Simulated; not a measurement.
**The interstitial B_i (void) in MgF2 (P4_2/mnm) at charge +1**

How does the lattice of MgF2 (P4_2/mnm) respond to B_i (void) at charge +1, and which states lie at the filling edge? The model is a cell of 72 host atoms with 1 B put in.

Main program and level: unnamed code; plane-wave PAW DFT, PBEsol; relaxation and single points of a defect supercell at fixed charge in a uniform background.

### Step 1. The structure

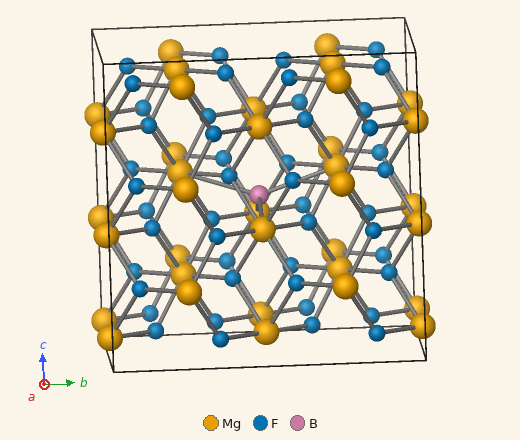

The cell as given, slightly off an axis (magnesium orange, fluorine blue, boron pink). Some periodic images of atoms are drawn too.

The cell holds 73 atoms: 24 Mg, 48 F and 1 B. Its edges and angles: a = 9.279 Å, b = 9.279 Å, c = 9.191 Å, α = 90.0°, β = 90.0°, γ = 90.0°. It derives from MgF2 (space group P4_2/mnm). Nearest the centre at fractional (0.000, 0.250, 0.250): B73 at 0.00 Å, F6 at 1.84 Å, F45 at 1.84 Å, F40 at 1.84 Å, F11 at 1.84 Å, Mg26 at 2.44 Å, Mg8 at 2.44 Å, Mg37 at 2.44 Å. The cell carries charge +1.

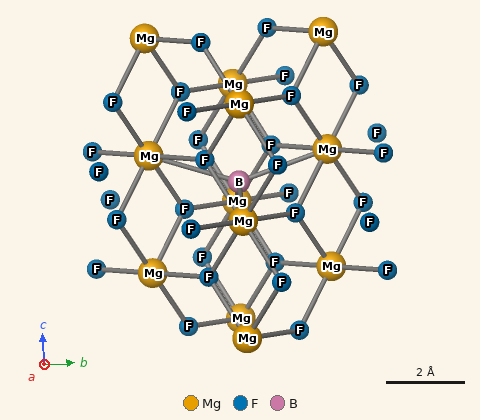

The atoms within 5 Å of the centre. Bonds to atoms that aren't drawn are left out.

As a file:

```xyz
73
Lattice="9.2787 0.0000 0.0000 0.0000 9.2787 0.0000 0.0000 0.0000 9.1909" Properties=species:S:1:pos:R:3 pbc="T T T"
Mg    2.3197    2.3197    1.5318
Mg    0.0000    0.0000    0.0000
F     3.2315    3.2315    0.0000
F     3.7276    0.9118    1.5318
F     1.4079    1.4079    0.0000
F     0.9118    3.7276    1.5318
Mg    2.3197    2.3197    4.5955
Mg    0.0000    0.0000    3.0636
F     3.2315    3.2315    3.0636
F     3.7276    0.9118    4.5955
F     1.4079    1.4079    3.0636
F     0.9118    3.7276    4.5955
Mg    2.3197    2.3197    7.6591
Mg    0.0000    0.0000    6.1273
F     3.2315    3.2315    6.1273
F     3.7276    0.9118    7.6591
F     1.4079    1.4079    6.1273
F     0.9118    3.7276    7.6591
Mg    2.3197    6.9591    1.5318
Mg    0.0000    4.6394    0.0000
F     3.2315    7.8709    0.0000
F     3.7276    5.5512    1.5318
F     1.4079    6.0472    0.0000
F     0.9118    8.3669    1.5318
Mg    2.3197    6.9591    4.5955
Mg    0.0000    4.6394    3.0636
F     3.2315    7.8709    3.0636
F     3.7276    5.5512    4.5955
F     1.4079    6.0472    3.0636
F     0.9118    8.3669    4.5955
Mg    2.3197    6.9591    7.6591
Mg    0.0000    4.6394    6.1273
F     3.2315    7.8709    6.1273
F     3.7276    5.5512    7.6591
F     1.4079    6.0472    6.1273
F     0.9118    8.3669    7.6591
Mg    6.9591    2.3197    1.5318
Mg    4.6394    0.0000    0.0000
F     7.8709    3.2315    0.0000
F     8.3669    0.9118    1.5318
F     6.0472    1.4079    0.0000
F     5.5512    3.7276    1.5318
Mg    6.9591    2.3197    4.5955
Mg    4.6394    0.0000    3.0636
F     7.8709    3.2315    3.0636
F     8.3669    0.9118    4.5955
F     6.0472    1.4079    3.0636
F     5.5512    3.7276    4.5955
Mg    6.9591    2.3197    7.6591
Mg    4.6394    0.0000    6.1273
F     7.8709    3.2315    6.1273
F     8.3669    0.9118    7.6591
F     6.0472    1.4079    6.1273
F     5.5512    3.7276    7.6591
Mg    6.9591    6.9591    1.5318
Mg    4.6394    4.6394    0.0000
F     7.8709    7.8709    0.0000
F     8.3669    5.5512    1.5318
F     6.0472    6.0472    0.0000
F     5.5512    8.3669    1.5318
Mg    6.9591    6.9591    4.5955
Mg    4.6394    4.6394    3.0636
F     7.8709    7.8709    3.0636
F     8.3669    5.5512    4.5955
F     6.0472    6.0472    3.0636
F     5.5512    8.3669    4.5955
Mg    6.9591    6.9591    7.6591
Mg    4.6394    4.6394    6.1273
F     7.8709    7.8709    6.1273
F     8.3669    5.5512    7.6591
F     6.0472    6.0472    6.1273
F     5.5512    8.3669    7.6591
B     0.0000    2.3197    2.2977
```

Screening for the image-charge correction: ε∞ = (2.03, 2.03, 2.06), ε0 = (5.73, 5.73, 4.84), from a response run on this crystal (DFPT, PBEsol) at that run's own cell.

The cell's shortest repeat is 9.2 Å.

### Step 2. Geometry, PBEsol

Random displacements of about 0.05 Å break the site symmetry at the start, so that the relaxation can reach a distorted minimum if there is one. Forces are taken at one point at (¼, ¼, ¼). The cell holds 1 electron fewer than the neutral one, with a uniform background that keeps it neutral on the whole.

The input, qp1.relax/input.yaml:

```yaml
crystal:
  lattice:
    - [4.63936861, 0.0, 0.0]
    - [0.0, 4.63936861, 0.0]
    - [0.0, 0.0, 3.06364118]
  atoms:
    - { symbol: Mg, position: [0.5, 0.5, 0.5] }
    - { symbol: Mg, position: [0.0, 0.0, 0.0] }
    - { symbol: F, position: [0.69653738, 0.69653738, 0.0] }
    - { symbol: F, position: [0.80346262, 0.19653738, 0.5] }
    - { symbol: F, position: [0.30346262, 0.30346262, 0.0] }
    - { symbol: F, position: [0.19653738, 0.80346262, 0.5] }
  supercell: [2, 2, 3]
  defects: [{ interstitial: { symbol: B, position: [0.0, 0.25, 0.25] } }]
total_charge: 1
basis:
  ecutwfc: 420
  xc_grid: 2
hamiltonian:
  xc: pbesol
  pseudopotentials: { kind: paw, paw: { folder: soft_1 }, xc_functional: pbe }
kpoints:
  mp_grid: { grid: [1, 1, 1], shift: [0.25, 0.25, 0.25] }
scf:
  occupations: { method: fixed }
  max_iter: 100
output:
  forces: true
  charged_corrections: { epsilon: [2.03, 2.03, 2.06], static_epsilon: [5.73, 5.73, 4.84] }
relax:
  f_tol: 0.02
  max_steps: 80
  random_displacement: { amplitude: 0.05, seed: 8869 }
checkpoint:
  write: "../qp1.relax.run"
  compress: false
  write_wavefunctions: true
  write_every: 100000
```

The run is started by

```
dft run input.yaml --threads 4 --pin off --max-ram 15073MiB --backend cpu --events-out ev --progress --plain --runs-dir out
```

Numbers of over 12 decimals in the logs are rounded to 6 here.

The log of the run:

```text
[... repeated set-up lines and file paths are left out, and long positions are rounded to six places ...]
Engine: dft, aarch64-unknown-linux-gnu
Pseudopotentials: kind: paw
Pseudopotential: Mg, paw, valence charge 10, recommended cutoff 420 eV (normal), soft_1/Mg.paw
Pseudopotential: F, paw, valence charge 7, recommended cutoff 420 eV (normal), soft_1/F.paw
Pseudopotential: B, paw, valence charge 3, recommended cutoff 420 eV (normal), soft_1/B.paw
Functional definition: PBEsol
  exchange = pbesol_x
  correlation = pbesol_c
Crystal: 73 atoms, lattice volume = 791.292 Å³
Basis set: ecut = 420 eV, 15483 PW (Γ), exchange–correlation on 128×128×128 points (8 copies of the dense FFT grid, shifted against one another)
Bands: 362, of which v1, the nominal top of the filled ones, is band 289 counted from 1 (288 counted from 0)
Symmetry: 1 space group operations
k-points: 1
Non-local potential: Mg, projectors of the file, l = 0: 3, l = 1: 2, l = 2: 1
Non-local potential: F, projectors of the file, l = 0: 2, l = 1: 2, l = 2: 1
Non-local potential: B, projectors of the file, l = 0: 2, l = 1: 2, l = 2: 1
PAW form: soft (Blöchl's): semilocal exchange-correlation on the pseudo side does not see the compensation charge
PAW frozen core: Mg, regenerated for the run's functional, and the local potential with it (the file was generated under x = pbe(κ = 0.804, μ = 0.219515), c = pbe(β = 0.066725))
PAW frozen core: F, regenerated for the run's functional, and the local potential with it (the file was generated under x = pbe(κ = 0.804, μ = 0.219515), c = pbe(β = 0.066725))
PAW frozen core: B, regenerated for the run's functional, and the local potential with it (the file was generated under x = pbe(κ = 0.804, μ = 0.219515), c = pbe(β = 0.066725))
PAW one-centre angular grid: Mg, 110 points (default); XC on 64 Gauss nodes
PAW one-centre angular grid: F, 110 points (default); XC on 64 Gauss nodes
PAW one-centre angular grid: B, 110 points (default); XC on 64 Gauss nodes
Initial density: superposition of atomic densities (chi_scale 0.1, normalization cell, long waves kept (reshape's long-wave potential 0.29 eV rms))
Initial wavefunctions: pseudopotential atomic-orbital guess
Functional: x = pbesol(κ = 0.804, μ = 0.123457), c = pbesol(β = 0.046)
SCF iter   1: F=—  HF=-84606.987436 eV  |F-HF|=—  |Δ(HF+E_count)|=         —  Δρ=1.18e-1  dr2=7.47e1  ethr=3.10e-3  ⟨swp⟩=5.0  Hψ=1074  notcnv=0  defer=70
preconditioner: auto → Resta (q_TF=auto, 2.589 Å⁻¹)  ε∞=3.0  [insulator: Δε(μ)=1.926 eV  Ē_g=18.189 eV  n_scr=250 (ndim 8)  ℏωp=25.9 eV  f_vac=0.003  ε∞_Penn≈3.0]
SCF iter   2: F=—  HF=-84584.435505 eV  |F-HF|=—  |Δ(HF+E_count)|=    2.26e1  Δρ=5.00e-2  dr2=1.69e1  ethr=3.10e-3  ⟨swp⟩=3.0  Hψ=657  notcnv=0  defer=70
SCF iter   3: F=—  HF=-84581.027225 eV  |F-HF|=—  |Δ(HF+E_count)|=    3.41e0  Δρ=1.98e-2  dr2=3.21e0  ethr=2.93e-3  ⟨swp⟩=3.0  Hψ=563  notcnv=0  defer=70
SCF iter   4: F=—  HF=-84580.247636 eV  |F-HF|=—  |Δ(HF+E_count)|=   7.80e-1  Δρ=5.32e-3  dr2=2.24e-1  ethr=5.55e-4  ⟨swp⟩=2.0  Hψ=582  notcnv=0  defer=70
SCF iter   5: F=—  HF=-84580.249001 eV  |F-HF|=—  |Δ(HF+E_count)|=   1.37e-3  Δρ=3.12e-3  dr2=5.36e-2  ethr=3.87e-5  ⟨swp⟩=3.0  Hψ=491  notcnv=0  defer=71
SCF iter   6: F=—  HF=-84580.247117 eV  |F-HF|=—  |Δ(HF+E_count)|=   1.88e-3  Δρ=1.09e-3  dr2=6.75e-3  ethr=9.27e-6  ⟨swp⟩=3.0  Hψ=583  notcnv=0  defer=71
SCF iter   7: F=—  HF=-84580.253683 eV  |F-HF|=—  |Δ(HF+E_count)|=   6.57e-3  Δρ=5.02e-4  dr2=1.28e-3  ethr=1.17e-6  ⟨swp⟩=2.0  Hψ=488  notcnv=0  defer=71
SCF iter   8: F=—  HF=-84580.253768 eV  |F-HF|=—  |Δ(HF+E_count)|=   8.47e-5  Δρ=1.03e-4  dr2=6.27e-5  ethr=2.22e-7  ⟨swp⟩=2.0  Hψ=488  notcnv=0  defer=71
SCF iter   9: F=—  HF=-84580.253895 eV  |F-HF|=—  |Δ(HF+E_count)|=   1.27e-4  Δρ=4.15e-5  dr2=8.29e-6  ethr=1.73e-9  ⟨swp⟩=4.0  Hψ=1179  notcnv=0
SCF iter  10: F=-84580.253895 eV  HF=-84580.253895 eV  |F-HF|=4.37e-7  |Δ(HF+E_count)|=   5.10e-7  Δρ=2.10e-5  dr2=2.55e-6  ethr=1.43e-9  ⟨swp⟩=2.0  Hψ=1141  notcnv=0
SCF 1 converged in 10 iterations: F = -84580.253895 eV  dr2 = 2.55e-6
  greatest PAW one-centre occupation: 1.000 electrons in one spin orbital (limit 2), on the Mg atom at site 66 (counted from 0), in its partial waves of l = 0
relax step   1: F+E_penalty+E_count = -84580.25389480 eV  Δ(F+E_penalty+E_count) = +0.000e0 eV  max|allowed force component| = 3.003e0 eV/Å  Δτ_max = 0.0000 Å  (10 SCF iters, dr2 threshold 1.00e-5 eV, accepted)
[... the SCF cycles and remarks between the steps are left out from here to the last step ...]
relax step   2: F+E_penalty+E_count = -84581.79935783 eV  Δ(F+E_penalty+E_count) = -1.545e0 eV  max|allowed force component| = 1.964e0 eV/Å  Δτ_max = 0.0951 Å  (6 SCF iters, dr2 threshold 1.00e-4 eV, accepted)
relax step   3: F+E_penalty+E_count = -84582.81171685 eV  Δ(F+E_penalty+E_count) = -1.012e0 eV  max|allowed force component| = 7.080e-1 eV/Å  Δτ_max = 0.2000 Å  (6 SCF iters, dr2 threshold 1.00e-4 eV, accepted)
relax step   4: F+E_penalty+E_count = -84583.29057270 eV  Δ(F+E_penalty+E_count) = -4.789e-1 eV  max|allowed force component| = 1.484e0 eV/Å  Δτ_max = 0.2000 Å  (6 SCF iters, dr2 threshold 6.51e-5 eV, accepted)
relax step   5: F+E_penalty+E_count = -84583.67392125 eV  Δ(F+E_penalty+E_count) = -3.833e-1 eV  max|allowed force component| = 1.071e0 eV/Å  Δτ_max = 0.1978 Å  (7 SCF iters, dr2 threshold 1.00e-4 eV, accepted)
relax step   6: F+E_penalty+E_count = -84583.82100679 eV  Δ(F+E_penalty+E_count) = -1.471e-1 eV  max|allowed force component| = 7.355e-1 eV/Å  Δτ_max = 0.0970 Å  (5 SCF iters, dr2 threshold 1.00e-4 eV, accepted)
relax step   7: F+E_penalty+E_count = -84583.94166187 eV  Δ(F+E_penalty+E_count) = -1.207e-1 eV  max|allowed force component| = 5.278e-1 eV/Å  Δτ_max = 0.2000 Å  (6 SCF iters, dr2 threshold 1.00e-4 eV, accepted)
relax step   8: F+E_penalty+E_count = -84583.96980079 eV  Δ(F+E_penalty+E_count) = -2.814e-2 eV  max|allowed force component| = 2.169e-1 eV/Å  Δτ_max = 0.0761 Å  (5 SCF iters, dr2 threshold 1.00e-4 eV, accepted)
relax step   9: F+E_penalty+E_count = -84583.99327091 eV  Δ(F+E_penalty+E_count) = -2.347e-2 eV  max|allowed force component| = 1.212e-1 eV/Å  Δτ_max = 0.0617 Å  (5 SCF iters, dr2 threshold 7.94e-6 eV, accepted)
relax step  10: F+E_penalty+E_count = -84584.02247668 eV  Δ(F+E_penalty+E_count) = -2.921e-2 eV  max|allowed force component| = 4.597e-1 eV/Å  Δτ_max = 0.1687 Å  (7 SCF iters, dr2 threshold 2.48e-6 eV, accepted)
relax step  11: F+E_penalty+E_count = -84584.05052165 eV  Δ(F+E_penalty+E_count) = -2.804e-2 eV  max|allowed force component| = 4.810e-1 eV/Å  Δτ_max = 0.0453 Å  (5 SCF iters, dr2 threshold 6.60e-5 eV, accepted)
relax step  12: F+E_penalty+E_count = -84584.09944104 eV  Δ(F+E_penalty+E_count) = -4.892e-2 eV  max|allowed force component| = 3.986e-1 eV/Å  Δτ_max = 0.0981 Å  (6 SCF iters, dr2 threshold 1.00e-4 eV, accepted)
relax step  13: F+E_penalty+E_count = -84584.11814985 eV  Δ(F+E_penalty+E_count) = -1.871e-2 eV  max|allowed force component| = 4.175e-1 eV/Å  Δτ_max = 0.1173 Å  (6 SCF iters, dr2 threshold 1.00e-4 eV, accepted)
relax step  14: F+E_penalty+E_count = -84584.13196707 eV  Δ(F+E_penalty+E_count) = -1.382e-2 eV  max|allowed force component| = 2.095e-1 eV/Å  Δτ_max = 0.0522 Å  (5 SCF iters, dr2 threshold 1.00e-4 eV, accepted)
relax step  15: F+E_penalty+E_count = -84584.10396750 eV  Δ(F+E_penalty+E_count) = +2.800e-2 eV  max|allowed force component| = 6.644e-1 eV/Å  Δτ_max = 0.1555 Å  (6 SCF iters, dr2 threshold 1.10e-5 eV, rejected (line search))
relax step  16: F+E_penalty+E_count = -84584.14190882 eV  Δ(F+E_penalty+E_count) = -9.942e-3 eV  max|allowed force component| = 1.191e-1 eV/Å  Δτ_max = 0.0623 Å  (8 SCF iters, accepted)
relax step  17: F+E_penalty+E_count = -84584.14392630 eV  Δ(F+E_penalty+E_count) = -2.017e-3 eV  max|allowed force component| = 4.426e-2 eV/Å  Δτ_max = 0.0524 Å  (5 SCF iters, dr2 threshold 3.57e-6 eV, accepted)
SCF iter   1: F=—  HF=-84584.144682 eV  |F-HF|=—  |Δ(HF+E_count)|=         —  Δρ=1.38e-3  dr2=7.23e-3  ethr=9.27e-6  ⟨swp⟩=5.0  Hψ=762  notcnv=0  defer=71
SCF iter   2: F=—  HF=-84584.143448 eV  |F-HF|=—  |Δ(HF+E_count)|=   1.23e-3  Δρ=6.92e-4  dr2=1.62e-3  ethr=1.25e-6  ⟨swp⟩=2.0  Hψ=652  notcnv=0  defer=71
SCF iter   3: F=—  HF=-84584.143234 eV  |F-HF|=—  |Δ(HF+E_count)|=   2.13e-4  Δρ=1.27e-4  dr2=7.34e-5  ethr=2.81e-7  ⟨swp⟩=2.0  Hψ=584  notcnv=0  defer=70
SCF iter   4: F=—  HF=-84584.144984 eV  |F-HF|=—  |Δ(HF+E_count)|=   1.75e-3  Δρ=4.54e-5  dr2=9.49e-6  ethr=1.27e-8  ⟨swp⟩=2.0  Hψ=559  notcnv=0  defer=68
SCF iter   5: F=—  HF=-84584.144984 eV  |F-HF|=—  |Δ(HF+E_count)|=   4.07e-7  Δρ=1.04e-5  dr2=6.87e-7  ethr=1.64e-9  ⟨swp⟩=2.0  Hψ=559  notcnv=0  defer=68
SCF iter   6: F=-84584.144984 eV  HF=-84584.144984 eV  |F-HF|=3.40e-8  |Δ(HF+E_count)|=   2.37e-7  Δρ=3.94e-6  dr2=8.98e-8  ethr=1.73e-11  ⟨swp⟩=4.0  Hψ=1233  notcnv=0
SCF 18 converged in 6 iterations: F = -84584.144984 eV  dr2 = 8.98e-8
relax step  18: F+E_penalty+E_count = -84584.14498389 eV  Δ(F+E_penalty+E_count) = -1.058e-3 eV  max|allowed force component| = 9.123e-3 eV/Å  Δτ_max = 0.0212 Å  (6 SCF iters, accepted)
NSCF: frozen V_eff on 1 k-points
the band table was solved once a step of the walk had ended and its energy, with any forces and stress, was formed, with the checks that follow a solve (1498 applications of the Hamiltonian). They found nothing against the state; [...]
SCF converged after 6 iterations
Free energy (F): -84584.144984 eV
Harris-Foulkes:  -84584.144984 eV  (|F-HF|=3.40e-8)
Internal energy: -84584.144984 eV  (E = F + TS)
E sigma→0 (E₀):  -84584.144984 eV
Fermi energy:    5.460147 eV
--- Per-component energies (eV) ---
  E_band       = -9832.259514
  E_kinetic    = 11289.930562
  E_local      = -66352.518591  (includes V_loc(G=0)·N_el)
  E_nonlocal   = 8897.582811
  E_hartree    = 23218.911927
  E_xc         = -4332.912876
  E_vxc        = -5593.040414  (∫ρ·V_xc dr)
  E_paw        = -16548.317580  (= ΣΔE_a)
  E_vpaw       = -4512.062462  (= ΣTr[D̂ρ^β])
  E_aug_tail   = 0.029218  (compensation charges beyond the density's cutoff)
  E_ewald      = -40760.315110
  E_core_change = 3.464654  (= ΣΔE_core)
  E_smearing   = -0.000000  (= −TS)
  E_closure    = -0.000000  (closes the sum)
  E_deformation_potential = 13.003957  (in the stress; not in F)
  Σ components = -84584.144984   (vs F -84584.144984, Δ=0.00e0)
--- Forces (eV/Å), atoms counted from 1 ---
  atom   1  Mg     0.00448180    -0.00008774    -0.00222652
  atom   2  Mg     0.00381289     0.00145492     0.00010701
  [... 3 atoms left out ...]
  atom   6  F     -0.00803268     0.00086206     0.00662905
  [... 1 atom left out ...]
  atom   8  Mg     0.00365793    -0.00090762    -0.00368724
  [... 2 atoms left out ...]
  atom  11  F     -0.00086624     0.00666696     0.00243212
  atom  12  F     -0.00403367     0.00049056    -0.00694167
  [... 13 atoms left out ...]
  atom  26  Mg     0.00912293    -0.00045490    -0.00769995
  [... 10 atoms left out ...]
  atom  37  Mg    -0.00146197    -0.00744445    -0.00453790
  [... 2 atoms left out ...]
  atom  40  F     -0.00176142     0.00303548     0.00138006
  [... 4 atoms left out ...]
  atom  45  F      0.00666217    -0.00196298    -0.00061142
  [... 27 atoms left out ...]
  atom  73  B      0.00223082    -0.00071155     0.00245618
  max |Σ_I F_I| component: 5.81e-5 eV/Å
--- Charged-cell corrections in eV (Makov–Payne, q = +1.000 e, ε = [5.730, 5.730, 4.840]) ---
  F (periodic)     = -84584.144984  (uncorrected; the corrections below are reported, never added to it)
  E_corr1          = +0.406973  (monopole, q²α_M/2ε̄L, of the cell on which ε is isotropic)
  F Makov-Payne    = -84583.738011  (F + E_corr1; no measured alignment; for a localised charge, not one spread in a band: unchecked)
  no potential alignment in this run, which stands beside a crystal: run the host's input off dft write-host-input, and read the two finished runs by dft place-levels (neither reads a slab, a wire or a sheet, whose cell leaves a vacuum)
--- Band table (eV) ---
  k-point 0: bands = ["-68.8497", "-68.5218", "-68.4537", "-68.3365", [... 354 left out ...] "17.9328", "17.9947", "18.0153", "18.0332"]
--- Relaxed structure (18 steps of the walk, 17 accepted, 0 SCFs on fresh bases) ---
  F+E_penalty+E_count = -84584.14498389 eV   max|allowed force component| = 9.123e-3 eV/Å
  atoms:
    - { symbol: Mg, position: [0.317243, 0.247233, 0.142008] }
    - { symbol: Mg, position: [0.005713, 0.000674, -0.000781] }
    [... 3 atoms left out ...]
    - { symbol: F, position: [0.137257, 0.366310, 0.123687] }
    [... 1 atom left out ...]
    - { symbol: Mg, position: [-0.014910, -0.010439, 0.332776] }
    [... 2 atoms left out ...]
    - { symbol: F, position: [0.137462, 0.187457, 0.287853] }
    - { symbol: F, position: [0.101228, 0.404660, 0.513319] }
    [... 13 atoms left out ...]
    - { symbol: Mg, position: [-0.032775, 0.507094, 0.352603] }
    [... 10 atoms left out ...]
    - { symbol: Mg, position: [0.743124, 0.252163, 0.172621] }
    [... 2 atoms left out ...]
    - { symbol: F, position: [0.903352, 0.103466, 0.167362] }
    [... 4 atoms left out ...]
    - { symbol: F, position: [0.792860, 0.375842, 0.346323] }
    [... 27 atoms left out ...]
    - { symbol: B, position: [0.061333, 0.314104, 0.244433] }
```

Run time: 3.7 min. Hardware: 4 threads of Arm Neoverse V1, shared host; peak memory 1.8 GiB.

(Continued in part 2 of 2.)

[Logs are printed without paths, hosts, clocks, repeated set-up lines and the standing remarks that a program may print on its own settings, such as how far it seeks lower states.]

[Hosts, paths, dates, database ids (printed as entryN), source tags and the programs' standing remarks are cut or masked in the printed files.]

[A defect's name tells the site on which it was built; relaxed atoms can leave that site.]

[For some hosts the program warned that the k-mesh of the response run may be too coarse for force constants and the static dielectric constant; such warnings are not shown here.]
